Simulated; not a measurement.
# C8H12N2: a spread of methods and bases

How do the results and run time of C8H12N2 respond when the settings are drawn wide?

Program: an electronic-structure code, Gaussian basis. Level of theory: the settings change from run to run. These are calculated values, not measurements.

### 1 The geometry

An earlier PBE0-D4 in a triple-zeta def2 set relaxation fixed the geometry.

SMILES `CCCCCC(C#N)C#N`, 22 atoms, charge 0, spin multiplicity 1.

Atoms are counted from 1 here; the program's logs count them from 0.

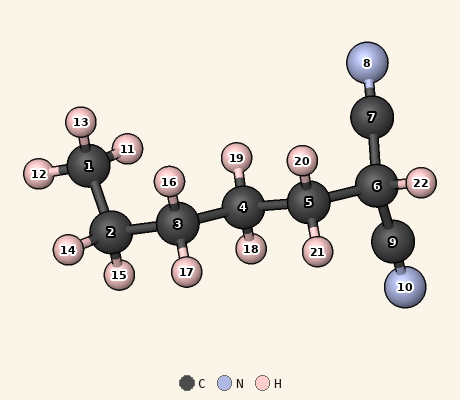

The geometry (carbon dark grey, nitrogen light blue, hydrogen pink); atoms are numbered from 1 in the order of the file.

### 2 rPW86-PBE/def2-mTZVPP

Options: multiplicity 3.

Contents of in.yaml:

```yaml
crystal:
  periodic: [false, false, false]
  atoms:
    - {symbol: C, position_ang: [-1.758212, -1.179598, 2.022524]}
    - {symbol: C, position_ang: [-0.279411, -1.505583, 1.888983]}
    - {symbol: C, position_ang: [0.553593, -0.378144, 1.292984]}
    - {symbol: C, position_ang: [0.195599, -0.043159, -0.146525]}
    - {symbol: C, position_ang: [1.088195, 1.043578, -0.714352]}
    - {symbol: C, position_ang: [0.759122, 1.417338, -2.174491]}
    - {symbol: C, position_ang: [-0.598491, 1.948481, -2.296479]}
    - {symbol: N, position_ang: [-1.657787, 2.387978, -2.351588]}
    - {symbol: C, position_ang: [0.950169, 0.278755, -3.072946]}
    - {symbol: N, position_ang: [1.138858, -0.626363, -3.753704]}
    - {symbol: H, position_ang: [-2.232372, -1.019299, 1.051637]}
    - {symbol: H, position_ang: [-2.296059, -1.992257, 2.515338]}
    - {symbol: H, position_ang: [-1.908343, -0.274054, 2.617796]}
    - {symbol: H, position_ang: [0.124930, -1.752126, 2.875799]}
    - {symbol: H, position_ang: [-0.154147, -2.406224, 1.276961]}
    - {symbol: H, position_ang: [0.441646, 0.520541, 1.912662]}
    - {symbol: H, position_ang: [1.613680, -0.652710, 1.340588]}
    - {symbol: H, position_ang: [0.281385, -0.945460, -0.762978]}
    - {symbol: H, position_ang: [-0.847726, 0.281022, -0.209817]}
    - {symbol: H, position_ang: [1.004255, 1.957480, -0.119750]}
    - {symbol: H, position_ang: [2.136417, 0.733239, -0.687980]}
    - {symbol: H, position_ang: [1.444698, 2.206576, -2.504653]}
basis:
  gaussian: {orbitals: def2-mTZVPP}
magnetization: {spin_polarized: true, initial_magnetization: 2}
hamiltonian: {xc: {name: rPW86-PBE}}
```

Started as:

```bash
> dft run in.yaml --threads 4 --pin off --events-out ev --progress --plain --max-ram 46080MiB --backend cpu
```

The log of the run:

```text
Functional definition: rPW86-PBE
  name "rPW86-PBE"
  cite "Murray, Lee & Langreth, J. Chem. Theory Comput. 5, 2754 (2009) doi:10.1021/ct900365q"
  cite "Perdew, Burke & Ernzerhof, Phys. Rev. Lett. 77, 3865 (1996) doi:10.1103/PhysRevLett.77.3865"
  parent pbe
  exchange = rpw86_x
  correlation = pbe_c
2476 factors; their error is unknown
mean field evaluation 1: about -11462.9780 eV, gradient 7.9e1 eV
mean field evaluation 2: about -11397.8455 eV, gradient 1.3e2 eV
mean field evaluation 4: about -11492.7493 eV, gradient 1.3e1 eV
mean field evaluation 8: about -11492.7492 eV, gradient 1.3e1 eV
mean field evaluation 16: about -11493.8212 eV, gradient 3.5e-2 eV
mean field evaluation 32: about -11489.4661 eV, gradient 1.9e1 eV
mean field evaluation 64: about -11493.2634 eV, gradient 6.2e0 eV
mean field evaluation 96: about -11493.1244 eV, gradient 3.2e0 eV
mean field evaluation 128: about -11493.8202 eV, gradient 1.4e-6 eV
mean field -11493.82100356 eV, -422.3901310893 hartree, gradient 9.0e-6 eV, S^2 2.004265; 10 other end points of the search recorded, 0 dependent functions left out
reference -11493.82114239 eV, -422.3901361910 hartree; 38, 36 occupied and 222, 224 virtual orbitals, 2476 factors
Total energy: -11493.82114239 eV, -422.3901361910 hartree
```

Run time: 85 s. Hardware: 4 threads of AMD EPYC 7R13, shared host; peak memory 1.6 GiB.

⟨S²⟩ 2.004.

### 3 B97/aug-cc-pVDZ

Set apart from the defaults: multiplicity 3, the search for lower states set to full.

in.yaml: that of step 2 with these lines changed.

```diff
@@ -26,4 +26,6 @@
 basis:
-  gaussian: {orbitals: def2-mTZVPP}
+  gaussian: {orbitals: aug-cc-pVDZ}
 magnetization: {spin_polarized: true, initial_magnetization: 2}
-hamiltonian: {xc: {name: rPW86-PBE}}
+hamiltonian: {xc: {name: B97}}
+scf: {lower_state_search: full}
+output: {forces: true}
```

Started as:

```bash
> dft run in.yaml --threads 4 --pin off --events-out ev --progress --plain --max-ram 46080MiB --backend cuda --devices 0, --max-vram 37GiB
```

The log of the run, shortened:

```text
Functional definition: B97
  name "B97"
  cite "Becke, J. Chem. Phys. 107, 8554 (1997) doi:10.1063/1.475007"
[...]
      + integral(e_c_pw_opposite_spin*poly(b97_u_opposite, cos0, cos1, cos2))
3376 factors; integrals over basis functions are off by at most 8.6e-4 eV
[...]
mean field -11461.47298077 eV, -421.2013631778 hartree, gradient 6.7e-8 eV, S^2 2.006266; 13 other end points of the search recorded, 0 dependent functions left out
[...]
reference -11461.47307073 eV, -421.2013664840 hartree; 38, 36 occupied and 300, 302 virtual orbitals, 3376 factors
Total energy: -11461.47307073 eV, -421.2013664840 hartree
Atom 0 at    -1.758212    -1.179598     2.022524 Å, force    -0.159455     0.016607     0.028859 eV/Å
Atom 1 at    -0.279411    -1.505583     1.888983 Å, force     0.022527    -0.177348     0.060300 eV/Å
[...]
Atom 12 at    -1.908343    -0.274054     2.617796 Å, force    -0.046413     0.221837     0.154880 eV/Å
Atom 13 at     0.124930    -1.752126     2.875799 Å, force     0.103491    -0.051550     0.242680 eV/Å
Atom 14 at    -0.154147    -2.406224     1.276961 Å, force     0.030542    -0.221093    -0.139906 eV/Å
Atom 15 at     0.441646     0.520541     1.912662 Å, force    -0.017212     0.199295     0.142959 eV/Å
Atom 16 at     1.613680    -0.652710     1.340588 Å, force     0.244936    -0.062700     0.017941 eV/Å
Atom 17 at     0.281385    -0.945460    -0.762978 Å, force     0.019238    -0.224151    -0.139319 eV/Å
Atom 18 at    -0.847726     0.281022    -0.209817 Å, force    -0.213516     0.060675    -0.009934 eV/Å
Atom 19 at     1.004255     1.957480    -0.119750 Å, force    -0.051020     0.335199     0.236253 eV/Å
Atom 20 at     2.136417     0.733239    -0.687980 Å, force     0.238540    -0.048020    -0.028487 eV/Å
Atom 21 at     1.444698     2.206576    -2.504653 Å, force     0.210995     0.113086    -0.076394 eV/Å
Dipole moment:     0.616511     0.027543     0.586403 e Å
```

Run time: 79 s. Hardware: 1 × H100 (card shared with other runs) with 4 threads of AMD EPYC 7R13, shared host.

Largest force 16.830 eV/Å, dipole 4.09 D, ⟨S²⟩ 2.006.

### 4 CAM-B3LYP/def2-TZVP

Options: atoms shaken by 0.03 Å, high accuracy.

Contents of in.yaml:

```yaml
crystal:
  periodic: [false, false, false]
  atoms:
    - {symbol: C, position_ang: [-1.764671, -1.187651, 2.002298]}
    - {symbol: C, position_ang: [-0.295733, -1.563588, 1.876892]}
    - {symbol: C, position_ang: [0.630436, -0.390859, 1.255256]}
    - {symbol: C, position_ang: [0.199390, -0.092553, -0.172152]}
    - {symbol: C, position_ang: [1.070169, 1.120104, -0.711535]}
    - {symbol: C, position_ang: [0.805455, 1.394843, -2.205142]}
    - {symbol: C, position_ang: [-0.547870, 1.990585, -2.328331]}
    - {symbol: N, position_ang: [-1.687744, 2.394326, -2.362348]}
    - {symbol: C, position_ang: [0.948111, 0.307567, -3.094515]}
    - {symbol: N, position_ang: [1.200366, -0.649065, -3.749588]}
    - {symbol: H, position_ang: [-2.187668, -1.013027, 1.097203]}
    - {symbol: H, position_ang: [-2.267000, -2.006021, 2.492730]}
    - {symbol: H, position_ang: [-1.884925, -0.283314, 2.651643]}
    - {symbol: H, position_ang: [0.064945, -1.751977, 2.925575]}
    - {symbol: H, position_ang: [-0.104713, -2.482421, 1.293543]}
    - {symbol: H, position_ang: [0.452719, 0.554677, 1.890712]}
    - {symbol: H, position_ang: [1.620728, -0.676372, 1.285624]}
    - {symbol: H, position_ang: [0.318058, -0.927688, -0.729903]}
    - {symbol: H, position_ang: [-0.825942, 0.305630, -0.250606]}
    - {symbol: H, position_ang: [0.990658, 1.975285, -0.141159]}
    - {symbol: H, position_ang: [2.095725, 0.703997, -0.713051]}
    - {symbol: H, position_ang: [1.395708, 2.175861, -2.433007]}
basis:
  gaussian: {orbitals: def2-TZVP}
hamiltonian: {xc: {name: CAM-B3LYP}}
accuracy: high
output: {forces: true}
```

Launched as before.

The log of the run, shortened:

```text
Functional definition: CAM-B3LYP
  name "CAM-B3LYP"
  cite "Yanai, Tew & Handy, Chem. Phys. Lett. 393, 51 (2004) doi:10.1016/j.cplett.2004.06.011"
  cite "Iikura, Tsuneda, Yanai & Hirao, J. Chem. Phys. 115, 3540 (2001) doi:10.1063/1.1383587"
  cite "Becke, Phys. Rev. A 38, 3098 (1988) doi:10.1103/PhysRevA.38.3098"
  cite "Lee, Yang & Parr, Phys. Rev. B 37, 785 (1988) doi:10.1103/PhysRevB.37.785"
  cite "Vosko, Wilk & Nusair, Can. J. Phys. 58, 1200 (1980) doi:10.1139/p80-159"
[...]
  # Exact exchange under (alpha + beta erf(omega r))/r, Becke's under what is left of 1/r.
[...]
7057 factors; integrals over basis functions are off by at most 4.0e-8 eV
889 factors; integrals over basis functions are off by at most 2.6e-9 eV
[...]
mean field -11467.36035966 eV, -421.4177203613 hartree, gradient 7.5e-8 eV, S^2 0.000000; 0 other end points of the search recorded, 0 dependent functions left out
[...]
Atom 12 at    -1.884925    -0.283314     2.651643 Å, force     0.111227    -0.662983    -0.554729 eV/Å
Atom 13 at     0.064945    -1.751977     2.925575 Å, force    -0.064052    -0.004716    -1.005221 eV/Å
Atom 14 at    -0.104713    -2.482421     1.293543 Å, force    -0.346640     0.331245     0.213350 eV/Å
Atom 15 at     0.452719     0.554677     1.890712 Å, force     0.524780    -1.403380    -0.771633 eV/Å
Atom 16 at     1.620728    -0.676372     1.285624 Å, force     2.214902    -0.530871     0.174092 eV/Å
Atom 17 at     0.318058    -0.927688    -0.729903 Å, force     0.334451    -2.478718    -2.134180 eV/Å
Atom 18 at    -0.825942     0.305630    -0.250606 Å, force     0.096762    -0.725546     0.305787 eV/Å
Atom 19 at     0.990658     1.975285    -0.141159 Å, force    -0.241979     1.794161     1.129584 eV/Å
Atom 20 at     2.095725     0.703997    -0.713051 Å, force    -0.129704     0.727485     0.313530 eV/Å
Atom 21 at     1.395708     2.175861    -2.433007 Å, force     2.641682     2.499407    -1.330425 eV/Å
Dipole moment:     0.566609     0.172184     0.666316 e Å
```

Wall time 12 s (1 × H100 (card shared with other runs) with 4 threads of AMD EPYC 7R13, shared host); peak host memory 1.7 GiB.

Largest force 6.979 eV/Å, dipole 4.28 D.

### 5 wB97/cc-pVDZ

Set apart from the defaults: atoms shaken by 0.03 Å, density fitting with def2-universal-jkfit.

Contents of in.yaml:

```yaml
crystal:
  periodic: [false, false, false]
  atoms:
    - {symbol: C, position_ang: [-1.747114, -1.206043, 2.015895]}
    - {symbol: C, position_ang: [-0.268932, -1.507234, 1.910392]}
    - {symbol: C, position_ang: [0.521403, -0.354550, 1.341826]}
    - {symbol: C, position_ang: [0.185721, 0.008063, -0.160064]}
    - {symbol: C, position_ang: [1.080964, 1.055162, -0.686514]}
    - {symbol: C, position_ang: [0.781027, 1.428066, -2.162720]}
    - {symbol: C, position_ang: [-0.603606, 1.900453, -2.287666]}
    - {symbol: N, position_ang: [-1.640259, 2.402983, -2.380925]}
    - {symbol: C, position_ang: [0.853421, 0.289341, -3.071636]}
    - {symbol: N, position_ang: [1.083567, -0.609081, -3.722034]}
    - {symbol: H, position_ang: [-2.215981, -0.977465, 1.023991]}
    - {symbol: H, position_ang: [-2.269451, -1.989800, 2.541367]}
    - {symbol: H, position_ang: [-1.932927, -0.227027, 2.609690]}
    - {symbol: H, position_ang: [0.144086, -1.718110, 2.845539]}
    - {symbol: H, position_ang: [-0.133039, -2.353901, 1.323347]}
    - {symbol: H, position_ang: [0.420675, 0.529431, 1.916653]}
    - {symbol: H, position_ang: [1.596729, -0.673107, 1.353497]}
    - {symbol: H, position_ang: [0.254687, -0.927333, -0.733193]}
    - {symbol: H, position_ang: [-0.868226, 0.314404, -0.204981]}
    - {symbol: H, position_ang: [0.970951, 1.980365, -0.126488]}
    - {symbol: H, position_ang: [2.106532, 0.682257, -0.648235]}
    - {symbol: H, position_ang: [1.392212, 2.217228, -2.533587]}
basis:
  gaussian: {orbitals: cc-pVDZ, fitting: {mean_field: def2-universal-jkfit}}
hamiltonian: {xc: {name: wB97}}
output: {forces: true}
```

Started as:

```bash
> dft run in.yaml --threads 4 --pin off --events-out ev --progress --plain --max-ram 46080MiB --backend cpu
```

The log of the run, shortened:

```text
Functional definition: wB97
  name "wB97"
  cite "Chai & Head-Gordon, J. Chem. Phys. 128, 084106 (2008) doi:10.1063/1.2834918"
  cite "Becke, J. Chem. Phys. 107, 8554 (1997) doi:10.1063/1.475007"
[...]
  # The coefficients of nought are those of the uniform gas.
[...]
      + integral(e_c_pw_opposite_spin*poly(b97_u_opposite, 1, cos1, cos2, cos3, cos4))
970 factors; integrals over basis functions are off by at most 2.7e-1 eV
970 factors; integrals over basis functions are off by at most 1.3e-6 eV
[...]
mean field -11469.15174721 eV, -421.4835526395 hartree, gradient 5.3e-5 eV, S^2 0.000000; 0 other end points of the search recorded, 0 dependent functions left out
[...]
reference -11469.15173580 eV, -421.4835522205 hartree; 37, 37 occupied and 163, 163 virtual orbitals, 970 factors
Total energy: -11469.15173580 eV, -421.4835522205 hartree
[...]
Atom 12 at    -1.932927    -0.227027     2.609690 Å, force     0.365794    -1.345508    -0.602868 eV/Å
Atom 13 at     0.144086    -1.718110     2.845539 Å, force     0.703517    -0.566106     2.219780 eV/Å
Atom 14 at    -0.133039    -2.353901     1.323347 Å, force     0.412742    -2.135574    -1.530702 eV/Å
Atom 15 at     0.420675     0.529431     1.916653 Å, force    -0.134133     1.335732     1.132239 eV/Å
Atom 16 at     1.596729    -0.673107     1.353497 Å, force    -0.340508     0.423855     0.086701 eV/Å
Atom 17 at     0.254687    -0.927333    -0.733193 Å, force     0.104435    -0.093246    -0.301041 eV/Å
Atom 18 at    -0.868226     0.314404    -0.204981 Å, force    -0.201137     0.186425    -0.113350 eV/Å
Atom 19 at     0.970951     1.980365    -0.126488 Å, force     0.211240     0.412483     0.419600 eV/Å
Atom 20 at     2.106532     0.682257    -0.648235 Å, force     0.493673     0.217379     0.101750 eV/Å
Atom 21 at     1.392212     2.217228    -2.533587 Å, force     1.017586     0.901484    -0.382139 eV/Å
Dipole moment:     0.540415     0.159828     0.661950 e Å
```

It took 7 s on 4 threads of AMD EPYC 7R13, shared host.

Largest force 3.665 eV/Å, dipole 4.18 D.

### 6 r2SCAN50/def2-mTZVP

This run has unrestricted orbitals, D4 dispersion, high accuracy.

Contents of in.yaml:

```yaml
crystal:
  periodic: [false, false, false]
  atoms:
    - {symbol: C, position_ang: [-1.758212, -1.179598, 2.022524]}
    - {symbol: C, position_ang: [-0.279411, -1.505583, 1.888983]}
    - {symbol: C, position_ang: [0.553593, -0.378144, 1.292984]}
    - {symbol: C, position_ang: [0.195599, -0.043159, -0.146525]}
    - {symbol: C, position_ang: [1.088195, 1.043578, -0.714352]}
    - {symbol: C, position_ang: [0.759122, 1.417338, -2.174491]}
    - {symbol: C, position_ang: [-0.598491, 1.948481, -2.296479]}
    - {symbol: N, position_ang: [-1.657787, 2.387978, -2.351588]}
    - {symbol: C, position_ang: [0.950169, 0.278755, -3.072946]}
    - {symbol: N, position_ang: [1.138858, -0.626363, -3.753704]}
    - {symbol: H, position_ang: [-2.232372, -1.019299, 1.051637]}
    - {symbol: H, position_ang: [-2.296059, -1.992257, 2.515338]}
    - {symbol: H, position_ang: [-1.908343, -0.274054, 2.617796]}
    - {symbol: H, position_ang: [0.124930, -1.752126, 2.875799]}
    - {symbol: H, position_ang: [-0.154147, -2.406224, 1.276961]}
    - {symbol: H, position_ang: [0.441646, 0.520541, 1.912662]}
    - {symbol: H, position_ang: [1.613680, -0.652710, 1.340588]}
    - {symbol: H, position_ang: [0.281385, -0.945460, -0.762978]}
    - {symbol: H, position_ang: [-0.847726, 0.281022, -0.209817]}
    - {symbol: H, position_ang: [1.004255, 1.957480, -0.119750]}
    - {symbol: H, position_ang: [2.136417, 0.733239, -0.687980]}
    - {symbol: H, position_ang: [1.444698, 2.206576, -2.504653]}
basis:
  gaussian: {orbitals: def2-mTZVP}
magnetization: {spin_polarized: true, initial_magnetization: 0}
hamiltonian: {xc: {name: r2SCAN50}, dispersion: d4}
accuracy: high
output: {forces: true}
```

Same command.

The log of the run, shortened:

```text
Functional definition: r2SCAN50
  name "r2SCAN50"
  cite "Bursch, Neugebauer, Ehlert & Grimme, J. Chem. Phys. 156, 134105 (2022) doi:10.1063/5.0086040"
  cite "Furness, Kaplan, Ning, Perdew & Sun, J. Phys. Chem. Lett. 11, 8208 (2020) doi:10.1021/acs.jpclett.0c02405"
  cite "Furness, Kaplan, Ning, Perdew & Sun, J. Phys. Chem. Lett. 11, 9248 (2020) doi:10.1021/acs.jpclett.0c03077"
  parent r2scan
[...]
4853 factors; integrals over basis functions are off by at most 5.4e-8 eV
[...]
mean field -11464.71477880 eV, -421.3204970582 hartree, gradient 5.7e-8 eV, S^2 0.000000; 0 other end points of the search recorded, 0 dependent functions left out
[...]
reference -11464.71478083 eV, -421.3204971328 hartree; 37, 37 occupied and 189, 189 virtual orbitals, 4853 factors
Total energy: -11464.90036394 eV, -421.3273171863 hartree
[...]
Atom 12 at    -1.908343    -0.274054     2.617796 Å, force     0.047228    -0.257462    -0.173310 eV/Å
Atom 13 at     0.124930    -1.752126     2.875799 Å, force    -0.117954     0.078655    -0.281104 eV/Å
Atom 14 at    -0.154147    -2.406224     1.276961 Å, force    -0.039668     0.257312     0.175323 eV/Å
Atom 15 at     0.441646     0.520541     1.912662 Å, force     0.026468    -0.256578    -0.174824 eV/Å
Atom 16 at     1.613680    -0.652710     1.340588 Å, force    -0.303822     0.069785    -0.014179 eV/Å
Atom 17 at     0.281385    -0.945460    -0.762978 Å, force    -0.025779     0.251397     0.180879 eV/Å
Atom 18 at    -0.847726     0.281022    -0.209817 Å, force     0.301570    -0.089626     0.025527 eV/Å
Atom 19 at     1.004255     1.957480    -0.119750 Å, force     0.024361    -0.267707    -0.178183 eV/Å
Atom 20 at     2.136417     0.733239    -0.687980 Å, force    -0.309200     0.092662    -0.012909 eV/Å
Atom 21 at     1.444698     2.206576    -2.504653 Å, force    -0.223601    -0.254830     0.102552 eV/Å
Dipole moment:     0.574052     0.200057     0.710571 e Å
```

Run time: 48 s. Hardware: 4 threads of AMD EPYC 7R13, shared host; peak memory 2.5 GiB.

Largest force 1.472 eV/Å, dipole 4.49 D, ⟨S²⟩ 0.000.

### 7 HSE06/ANO-RCC-VTZP

This run has high accuracy.

in.yaml: that of step 6 with these lines changed.

```diff
@@ -26,5 +26,4 @@
 basis:
-  gaussian: {orbitals: def2-mTZVP}
-magnetization: {spin_polarized: true, initial_magnetization: 0}
-hamiltonian: {xc: {name: r2SCAN50}, dispersion: d4}
+  gaussian: {orbitals: ANO-RCC-VTZP}
+hamiltonian: {xc: {name: HSE06}}
 accuracy: high
```

Started as:

```bash
> dft run in.yaml --threads 4 --pin off --events-out ev --progress --plain --max-ram 46080MiB --backend cuda --devices 0, --max-vram 37GiB
```

The log of the run, shortened:

```text
Functional definition: HSE06
  name "HSE06"
  cite "Heyd, Scuseria & Ernzerhof, J. Chem. Phys. 118, 8207 (2003) doi:10.1063/1.1564060"
  cite "Krukau, Vydrov, Izmaylov & Scuseria, J. Chem. Phys. 125, 224106 (2006) doi:10.1063/1.2404663"
  cite "Heyd & Scuseria, J. Chem. Phys. 120, 7274 (2004) doi:10.1063/1.1668634"
  cite "Ernzerhof & Perdew, J. Chem. Phys. 109, 3313 (1998) doi:10.1063/1.476928"
  cite "Perdew, Burke & Ernzerhof, Phys. Rev. Lett. 77, 3865 (1996) doi:10.1103/PhysRevLett.77.3865"
  parent pbe
[...]
  # The whole range is PBE's own exchange, as in plane waves. The composition of these papers is wPBEh.
[...]
8922 factors; integrals over basis functions are off by at most 2.9e-9 eV
222 factors; integrals over basis functions are off by at most 1.2e-9 eV
[...]
Atom 12 at    -1.908343    -0.274054     2.617796 Å, force    -0.000008    -0.024860    -0.011934 eV/Å
Atom 13 at     0.124930    -1.752126     2.875799 Å, force    -0.011288     0.005816    -0.025918 eV/Å
Atom 14 at    -0.154147    -2.406224     1.276961 Å, force    -0.003845     0.021662     0.018670 eV/Å
Atom 15 at     0.441646     0.520541     1.912662 Å, force     0.003129    -0.022644    -0.012552 eV/Å
Atom 16 at     1.613680    -0.652710     1.340588 Å, force    -0.025467     0.005581     0.001401 eV/Å
Atom 17 at     0.281385    -0.945460    -0.762978 Å, force     0.000481     0.021822     0.018276 eV/Å
Atom 18 at    -0.847726     0.281022    -0.209817 Å, force     0.028409    -0.008208     0.003288 eV/Å
Atom 19 at     1.004255     1.957480    -0.119750 Å, force     0.004119    -0.021380    -0.017770 eV/Å
Atom 20 at     2.136417     0.733239    -0.687980 Å, force    -0.025843     0.010122    -0.002844 eV/Å
Atom 21 at     1.444698     2.206576    -2.504653 Å, force    -0.020636    -0.022400     0.006514 eV/Å
Dipole moment:     0.552114     0.186175     0.700405 e Å
```

It took 77 s on 1 × H100 (card shared with other runs) with 4 threads of AMD EPYC 7R13, shared host; peak host memory 3.1 GiB.

Largest force 0.057 eV/Å, dipole 4.38 D.

(Part 1 of 2 ends here.)
